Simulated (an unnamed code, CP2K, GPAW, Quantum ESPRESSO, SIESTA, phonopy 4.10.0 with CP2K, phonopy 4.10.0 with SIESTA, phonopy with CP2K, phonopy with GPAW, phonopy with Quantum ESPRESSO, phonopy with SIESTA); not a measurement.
# GaAs (F-43m): modes at Γ in several programs, part 2 of 2

Aim: the zone-centre modes of GaAs (F-43m) from the forces on displaced atoms, in more than one program.

Quantum ESPRESSO 7.5; DFT LDA, scalar-relativistic, plane waves, JTH PAW pseudopotentials (first level; the others are named where they enter).

So far, highest optical zone-centre mode (no LO-TO term) (cm⁻¹): step 5 (from forces to phonons, Quantum ESPRESSO LDA (own cell)) 269; step 7 (from forces to phonons, GPAW LDA) 280.

## (9) Relaxing the cell, SIESTA LDA DZP

A level has its own equilibrium cell, which is sought here; levels that aren't relaxed below take the first one's cell. Strictly confined atomic orbitals (DZP) keep the basis small; forces then carry an error of the basis and a ripple from the real-space grid.

This step: DFT LDA, numerical atomic orbitals (DZP), PseudoDojo norm-conserving pseudopotentials converted to PSML (SIESTA 5.4.2).

Input file relax.py:

```python
import os
import numpy as np
from ase.io import read, write
from ase.units import Rydberg
from ase.calculators.siesta import Siesta
from ase.calculators.siesta.parameters import Species
from ase.constraints import FixSymmetry
from ase.optimize import BFGS
from ase.filters import FrechetCellFilter

def calculator(label):
    return Siesta(label='siesta', directory=label, command='mpirun -n 4 siesta < PREFIX.fdf > PREFIX.out', xc='PW92', basis_set='DZP',
                  energy_shift=0.02 * Rydberg, mesh_cutoff=800 * Rydberg, spin='non-polarized', pseudo_path=os.path.abspath('pseudo'), symlink_pseudos=True,
                  species=[Species(symbol=e, basis_set='DZP', pseudopotential=e + '.psml') for e in ['Ga', 'As']],
                  fdf_arguments={'kgrid.MonkhorstPack': ['10 0 0 0.0', '0 10 0 0.0', '0 0 10 0.0'], 'SCF.DM.Tolerance': 1e-6, 'MaxSCFIterations': 200, 'SCF.MustConverge': True,
                                 'ElectronicTemperature': '0.01 eV', 'SCF.Mixer.Weight': 0.2, 'SCF.Mixer.History': 8, 'Diag.ParallelOverK': True,
                                 'Grid.CellSampling': ['0.5 0.5 0.0', '0.5 0.0 0.5', '0.0 0.5 0.5']})

atoms = read('POSCAR')
atoms.set_constraint(FixSymmetry(atoms, symprec=1e-3))
atoms.calc = calculator('relax')
opt = BFGS(FrechetCellFilter(atoms), trajectory='relax.traj')
if not opt.run(fmax=0.002, steps=80):
    raise RuntimeError('relaxation not converged')
print('cell', atoms.cell.cellpar().round(4), 'volume per atom', round(atoms.get_volume() / len(atoms), 4))
```

Input file POSCAR:

```
Ga As
 1.0000000000000000
    -2.8011573000000003    0.0000000000000000    2.8011572999999994
     0.0000000000000000    2.8011572999999976    2.8011572999999990
    -2.8011573000000003    2.8011572999999976    0.0000000000000000
 Ga  As 
   1   1
Direct
 -0.0000000000000000  0.0000000000000000  0.0000000000000000
  0.2500000000000000  0.2500000000000000  0.2500000000000000
```

Launch:

```console
$ python relax.py
```

Log:

```text
[clock times left out]
Step          Energy          fmax
BFGS:    0    -4958.233780        0.173836
BFGS:    1    -4958.234933        0.136519
BFGS:    2    -4958.236816        0.002146
BFGS:    3    -4958.236816        0.000351
cell [ 3.9847  3.9847  3.9847 60.     60.     60.    ] volume per atom 22.3688
```

The steps of the relaxation:

```
step  energy less that of the first step (eV)  largest force (eV/Å)  volume (Å³)
   1                                   0.0000                0.0005        43.96
   2                                  -0.0012                0.0009        44.12
   3                                  -0.0030                0.0025        44.73
   4                                  -0.0030                0.0024        44.74
```

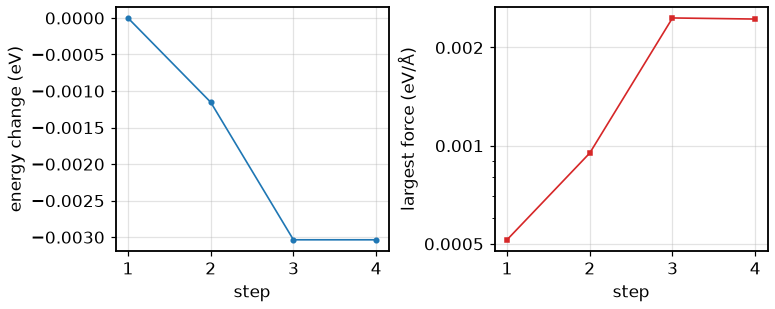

Energy and largest force along the relaxation.

```
conventional cell, symmetrised  before  after  change
                         a (Å)   5.602  5.635  +0.6 %
                         b (Å)   5.602  5.635  +0.6 %
                         c (Å)   5.602  5.635  +0.6 %
              volume (Å³/atom)   21.98  22.37  +1.8 %
```

The relaxed structure:

```
CELL_PARAMETERS angstrom
-2.81761 0.00000 2.81761
0.00000 2.81761 2.81761
-2.81761 2.81761 0.00000
ATOMIC_POSITIONS crystal
Ga 0.00000 0.00000 0.00000
As 0.25000 0.25000 0.25000
```

Numbers from this step:

| Property | Result |
| --- | --- |
| volume per atom | 22.37 Å³ |

Its volume is 1.8 % above that of the first level.

## (10) Forces on displaced atoms, SIESTA LDA DZP (own cell)

Input file forces.py:

```python
import os
import numpy as np
from ase.io import read, write
from ase.units import Rydberg
from ase.calculators.siesta import Siesta
from ase.calculators.siesta.parameters import Species
from glob import glob

def calculator(label):
    return Siesta(label='siesta', directory=label, command='mpirun -n 4 siesta < PREFIX.fdf > PREFIX.out', xc='PW92', basis_set='DZP',
                  energy_shift=0.02 * Rydberg, mesh_cutoff=800 * Rydberg, spin='non-polarized', pseudo_path=os.path.abspath('pseudo'), symlink_pseudos=True,
                  species=[Species(symbol=e, basis_set='DZP', pseudopotential=e + '.psml') for e in ['Ga', 'As']],
                  fdf_arguments={'kgrid.MonkhorstPack': ['10 0 0 0.0', '0 10 0 0.0', '0 0 10 0.0'], 'SCF.DM.Tolerance': 1e-6, 'MaxSCFIterations': 200, 'SCF.MustConverge': True,
                                 'ElectronicTemperature': '0.01 eV', 'SCF.Mixer.Weight': 0.2, 'SCF.Mixer.History': 8, 'Diag.ParallelOverK': True,
                                 'Grid.CellSampling': ['0.5 0.5 0.0', '0.5 0.0 0.5', '0.0 0.5 0.5']})

forces = []
for name in sorted(glob('POSCAR-*')):
    atoms = read(name, format='vasp')
    atoms.calc = calculator(name.replace('POSCAR', 'disp'))
    forces.append(atoms.get_forces())
    print(name, 'energy', round(atoms.get_potential_energy(), 6), 'eV  largest force', round(float(abs(forces[-1]).max()), 5), 'eV/A', flush=True)
np.save('forces.npy', np.array(forces))
```

Input file POSCAR:

```
Ga As
 1.0000000000000000
    -2.8176112999999998    0.0000000000000000    2.8176112999999998
     0.0000000000000000    2.8176113000000034    2.8176113000000007
    -2.8176112999999998    2.8176113000000029    0.0000000000000000
 Ga  As 
   1   1
Direct
 -0.0000000000000000  0.0000000000000000 -0.0000000000000000
  0.2500000000000001  0.2500000000000001  0.2499999999999999
```

Input file displace.py:

```python
import phonopy
from phonopy.interface.calculator import read_crystal_structure, write_supercells_with_displacements

cell, info = read_crystal_structure('POSCAR', interface_mode='vasp')
ph = phonopy.Phonopy(cell, supercell_matrix=[1, 1, 1], primitive_matrix='P')
ph.generate_displacements(distance=0.01)
write_supercells_with_displacements('vasp', ph.supercell, ph.supercells_with_displacements)
ph.save('phonopy_disp.yaml')
print(len(ph.supercells_with_displacements), 'displaced supercells of', len(ph.supercell), 'atoms')
```

Launch:

```console
$ python displace.py
$ python forces.py
```

Log:

```text
POSCAR-001 energy -4958.236272 eV  largest force 0.07725 eV/A
POSCAR-002 energy -4958.236278 eV  largest force 0.07688 eV/A
```

Numbers from this step:

```yaml
net_force_left_over_by_displaced_cell: 0.0012, 0.00135 eV/Å
```

The largest force component is 0.077 eV/Å.

## (11) From forces to phonons, SIESTA LDA DZP (own cell)

Input file phonons.py:

```python
import numpy as np
import phonopy

ph = phonopy.load('phonopy_disp.yaml', produce_fc=False, is_nac=False)
f = np.load('forces.npy')
ph.forces = f - f.mean(axis=1, keepdims=True)
ph.produce_force_constants()
ph.symmetrize_force_constants()
ph.run_qpoints([[0, 0, 0]])
print('THz', np.round(ph.qpoints.frequencies[0], 3))
ph.set_irreps([0, 0, 0], degeneracy_tolerance=0.05)
ph.show_irreps()
```

Launch:

```console
$ python phonons.py
```

Log:

```text
THz [-0.    -0.     0.     8.557  8.557  8.557]

-------------------------------
  Irreducible representations
-------------------------------
q-point: [0. 0. 0.]
Point group: -43m
Point group at q-point: -43m

Original rotation matrices:

     1         2         3         4         5         6
 --------  --------  --------  --------  --------  --------
  1  0  0  -1 -1 -1   0  1  0   0  0  1   0  0  1   1  0  0
  0  1  0   0  0  1   1  0  0  -1 -1 -1  -1 -1 -1   0  1  0
  0  0  1   1  0  0  -1 -1 -1   0  1  0   1  0  0  -1 -1 -1

     7         8         9        10        11        12
 --------  --------  --------  --------  --------  --------
[...]
13        14        15        16        17        18
 --------  --------  --------  --------  --------  --------
[...]
19        20        21        22        23        24
[...]
Transformation matrix:

-0.500  0.000 -0.500
 0.000  0.500  0.500
 0.500  0.500 -0.000

Rotation matrices after transformation matrix:

     E        S4        C2        S4        C2        sgd
[...]
C2        sgd       C3        sgd       C3        S4
[...]
C3        sgd       C3        S4        C3        S4
 --------  --------  --------  --------  --------  --------
[...]
C3        sgd       C3        sgd       C3        S4
 --------  --------  --------  --------  --------  --------
[...]
0  0  1   0  0 -1   0  0 -1   0  0  1   0  0 -1   0  0  1
 -1  0  0   0 -1  0   1  0  0   0  1  0  -1  0  0   0 -1  0

Character table:

  1 (  -0.000): T2
    ( 3,   0.0) ( 1, 180.0) ( 1, 180.0) ( 1, 180.0) ( 1, 180.0) ( 1,   0.0)
    ( 1, 180.0) ( 1,   0.0) ( 0,   0.0) ( 1,   0.0) ( 0,   0.0) ( 1, 180.0)
    ( 0,   0.0) ( 1,   0.0) ( 0,   0.0) ( 1, 180.0) ( 0,   0.0) ( 1, 180.0)
[...]
4 (   8.557): T2
[...]
( 0,   0.0) ( 1,   0.0) ( 0,   0.0) ( 1, 180.0) ( 0,   0.0) ( 1, 180.0)
    ( 0,   0.0) ( 1,   0.0) ( 0,   0.0) ( 1,   0.0) ( 0,   0.0) ( 1, 180.0)
```

Numbers from this step:

```yaml
highest_optical_zone_centre_mode_no_lo_to_term: 285.4 cm⁻¹
lowest_optical_zone_centre_mode: 285.4 cm⁻¹
```

No LO-TO term; unit eigenvectors of the mass-weighted matrix. The modes at Γ (shares of kinetic energy by element, %):

```
mode  frequency (cm⁻¹)  symmetry  Ga %  As %
   1               0.0        T2    48    52
   2               0.0        T2    48    52
   3               0.0        T2    48    52
   4             285.4        T2    52    48
   5             285.4        T2    52    48
   6             285.4        T2    52    48
```

The highest optical mode goes from 269 cm⁻¹ in the first level to 285 cm⁻¹, in a cell 1.8 % larger.

## (12) The two compared: Quantum ESPRESSO LDA JTH PAW 50 (own cell) and SIESTA LDA DZP (own cell)

Numbers from this step:

```yaml
root_mean_square_difference: 16.44 cm⁻¹
largest_difference: 16.44 cm⁻¹
```

Optical modes, paired by symmetry label. Frequencies side by side, by row:

```
q (reciprocal lattice)  mode  Quantum ESPRESSO LDA JTH PAW 50 (own cell) (cm⁻¹)  SIESTA LDA DZP (own cell) (cm⁻¹)
                 0 0 0     4                                                269                             285.4
                 0 0 0     5                                                269                             285.4
                 0 0 0     6                                                269                             285.4
```

The largest difference on the solved modes is 16.4 cm⁻¹, 6.1 % of the first level's highest frequency, on a mode that goes from 269 to 285 cm⁻¹.

## (13) Forces on displaced atoms, CP2K LDA DZVP-MOLOPT-SR-GTH

Gaussian orbitals (DZVP-MOLOPT-SR-GTH) carry the states and a plane-wave grid the density; both limit the forces.

This step: DFT LDA, Gaussian and plane waves, DZVP-MOLOPT-SR-GTH basis, GTH pseudopotentials (CP2K 2026.2).

Input file forces.py:

```python
import os
import numpy as np
from ase.io import read, write
from ase.units import Rydberg
from ase.calculators.cp2k import CP2K
from glob import glob

INP = '''&FORCE_EVAL
 &DFT
  &XC
   &XC_FUNCTIONAL PADE
   &END
  &END
  &MGRID
   REL_CUTOFF 60
  &END
  &QS
   EPS_DEFAULT 1E-12
  &END
  &KPOINTS
   SCHEME MONKHORST-PACK 10 10 10
   GAMMA_CENTERED T
  &END
  &SCF
   EPS_SCF 2E-8
   SCF_GUESS ATOMIC
   ADDED_MOS 8
   &DIAGONALIZATION
   &END
   &MIXING
    METHOD BROYDEN_MIXING
    ALPHA 0.2
    NBUFFER 10
   &END
   &SMEAR
    METHOD FERMI_DIRAC
    ELECTRONIC_TEMPERATURE 300
   &END
  &END
 &END
&END'''

def calculator(label):
    return CP2K(command='mpirun -n 4 cp2k.psmp -s', label=label, xc=None, basis_set='DZVP-MOLOPT-SR-GTH', basis_set_file='BASIS_MOLOPT',
                potential_file='GTH_POTENTIALS', pseudo_potential='GTH-PADE', cutoff=1200 * Rydberg, max_scf=200,
                stress_tensor=False, print_level='MEDIUM', inp=INP)

forces = []
for name in sorted(glob('POSCAR-*')):
    atoms = read(name, format='vasp')
    atoms.calc = calculator(name.replace('POSCAR', 'disp'))
    forces.append(atoms.get_forces())
    print(name, 'energy', round(atoms.get_potential_energy(), 6), 'eV  largest force', round(float(abs(forces[-1]).max()), 5), 'eV/A', flush=True)
    atoms.calc.close()
np.save('forces.npy', np.array(forces))
```

Input file POSCAR:

```
Ga As
 1.0000000000000000
    -2.8011573000000003    0.0000000000000000    2.8011572999999994
     0.0000000000000000    2.8011572999999976    2.8011572999999990
    -2.8011573000000003    2.8011572999999976    0.0000000000000000
 Ga  As 
   1   1
Direct
 -0.0000000000000000  0.0000000000000000  0.0000000000000000
  0.2500000000000000  0.2500000000000000  0.2500000000000000
```

displace.py is that of step 10.

Launch:

```console
$ python displace.py
$ python forces.py
```

Log:

```text
POSCAR-001 energy -2202.265236 eV  largest force 0.07153 eV/A
POSCAR-002 energy -2202.265235 eV  largest force 0.07153 eV/A
```

Worked out from the results:

* net force left over, by displaced cell: 8.00e-5, 0 eV/Å

The largest force component is 0.072 eV/Å.

## (14) Force constants by phonopy, CP2K LDA DZVP-MOLOPT-SR-GTH

phonons.py is that of step 11.

Launch:

```console
$ python phonons.py
```

Log:

```text
THz [-0.     0.     0.     8.273  8.273  8.273]

-------------------------------
  Irreducible representations
-------------------------------
q-point: [0. 0. 0.]
Point group: -43m
Point group at q-point: -43m

Original rotation matrices:

     1         2         3         4         5         6
 --------  --------  --------  --------  --------  --------
  1  0  0  -1 -1 -1   0  1  0   0  0  1   0  0  1   1  0  0
  0  1  0   0  0  1   1  0  0  -1 -1 -1  -1 -1 -1   0  1  0
  0  0  1   1  0  0  -1 -1 -1   0  1  0   1  0  0  -1 -1 -1

     7         8         9        10        11        12
 --------  --------  --------  --------  --------  --------
[...]
13        14        15        16        17        18
 --------  --------  --------  --------  --------  --------
[...]
19        20        21        22        23        24
[...]
Transformation matrix:

-0.500  0.000 -0.500
 0.000  0.500  0.500
 0.500  0.500  0.000

Rotation matrices after transformation matrix:

     E        S4        C2        S4        C2        sgd
[...]
C2        sgd       C3        sgd       C3        S4
[...]
C3        sgd       C3        S4        C3        S4
 --------  --------  --------  --------  --------  --------
[...]
C3        sgd       C3        sgd       C3        S4
 --------  --------  --------  --------  --------  --------
[...]
0  0  1   0  0 -1   0  0 -1   0  0  1   0  0 -1   0  0  1
 -1  0  0   0 -1  0   1  0  0   0  1  0  -1  0  0   0 -1  0

Character table:

  1 (  -0.000): T2
    ( 3,   0.0) ( 1, 180.0) ( 1, 180.0) ( 1, 180.0) ( 1, 180.0) ( 1,   0.0)
    ( 1, 180.0) ( 1,   0.0) ( 0,   0.0) ( 1,   0.0) ( 0,   0.0) ( 1, 180.0)
    ( 0,   0.0) ( 1,   0.0) ( 0,   0.0) ( 1, 180.0) ( 0,   0.0) ( 1, 180.0)
[...]
4 (   8.273): T2
[...]
( 0,   0.0) ( 1,   0.0) ( 0,   0.0) ( 1, 180.0) ( 0,   0.0) ( 1, 180.0)
    ( 0,   0.0) ( 1,   0.0) ( 0,   0.0) ( 1,   0.0) ( 0,   0.0) ( 1, 180.0)
```

Worked out from the results:

```
highest optical zone-centre mode (no LO-TO term) : 275.9 cm⁻¹
lowest optical zone-centre mode                  : 275.9 cm⁻¹
```

No LO-TO term; unit eigenvectors of the mass-weighted matrix. The modes at Γ (shares of kinetic energy by element, %):

```
mode  frequency (cm⁻¹)  symmetry  Ga %  As %
   1               0.0        T2    48    52
   2               0.0        T2    48    52
   3               0.0        T2    48    52
   4             275.9        T2    52    48
   5             275.9        T2    52    48
   6             275.9        T2    52    48
```

The highest optical mode goes from 269 cm⁻¹ in the first level to 276 cm⁻¹ in the same cell.

## (15) Side by side: Quantum ESPRESSO LDA JTH PAW 50 (own cell) and CP2K LDA DZVP-MOLOPT-SR-GTH 1200

Numbers from this step:

- root-mean-square difference: 6.94 cm⁻¹
- largest difference: 6.94 cm⁻¹

Optical modes, paired by symmetry label. Frequencies side by side, by row:

```
q (reciprocal lattice)  mode  Quantum ESPRESSO LDA JTH PAW 50 (own cell) (cm⁻¹)  CP2K LDA DZVP-MOLOPT-SR-GTH 1200 (cm⁻¹)
                 0 0 0     4                                                269                                    275.9
                 0 0 0     5                                                269                                    275.9
                 0 0 0     6                                                269                                    275.9
```

The largest difference on the solved modes is 6.9 cm⁻¹, 2.6 % of the first level's highest frequency, on a mode that goes from 269 to 276 cm⁻¹.

## (16) All levels side by side

Results are set side by side.

Optical modes at the zone centre, no LO-TO term. Levels:

```
                                     level  volume (Å³/atom)  highest (cm⁻¹)  median (cm⁻¹)  lowest optical (cm⁻¹)  imaginary modes
Quantum ESPRESSO LDA JTH PAW 50 (own cell)             21.98             269            269                    269                0
                              GPAW LDA 500             21.98           279.8          279.8                  279.8                0
                 SIESTA LDA DZP (own cell)             22.37           285.4          285.4                  285.4                0
          CP2K LDA DZVP-MOLOPT-SR-GTH 1200             21.98           275.9          275.9                  275.9                0
```

The highest mode spans 269.0 to 285.4 cm⁻¹ over the rows.

## (17) Results

| Item | Value |
| --- | --- |
| space group after relaxation | F-43m |
| highest and lowest optical mode, Quantum ESPRESSO LDA JTH PAW 50 (own cell) | 269 and 269 cm⁻¹ |
| highest and lowest optical mode, GPAW LDA 500 | 280 and 280 cm⁻¹ |
| highest and lowest optical mode, SIESTA LDA DZP (own cell) | 285 and 285 cm⁻¹ |
| highest and lowest optical mode, CP2K LDA DZVP-MOLOPT-SR-GTH 1200 | 276 and 276 cm⁻¹ |
| highest optical zone-centre mode (no LO-TO term) (first level) | 269.0 cm⁻¹ |

What this shows: With Quantum ESPRESSO LDA the optical modes of GaAs at the zone centre lie at 269 cm⁻¹, so it is stable at Γ. Without the LO-TO term the highest polar mode is the transverse one. In the first level's cell, CP2K LDA DZVP-MOLOPT-SR-GTH 1200 misses Quantum ESPRESSO LDA JTH PAW 50 by 2.6 %, and GPAW LDA 500, the farthest, misses it by 4.0 % of its highest frequency (root mean square). Each in its own relaxed cell, SIESTA LDA DZP misses Quantum ESPRESSO LDA JTH PAW 50 by 6.1 % of its highest frequency (root mean square). Of the further levels GPAW LDA 500 and CP2K LDA DZVP-MOLOPT-SR-GTH 1200 stand closest, 1.4 % apart by the same measure, nearer to each other than either is to the first. No row of the table has an imaginary mode at the zone centre; other wavevectors were not solved. No LO-TO term was added to the displaced-cell results, so polar modes near Γ lack their splitting. These are harmonic frequencies at zero temperature: anharmonic shifts and linewidths and thermal expansion are left out. The unnamed code's run uses PAW files made for PBE under another functional.

[Host names and launcher messages were left out of these logs when they were recorded.]

[Logs are printed without paths, hosts, clocks, repeated set-up lines and the standing remarks that a program may print on its own settings, such as how far it seeks lower states.]

[Hosts, paths, dates, database ids (printed as entryN), source tags and the programs' standing remarks are cut or masked in the printed files.]
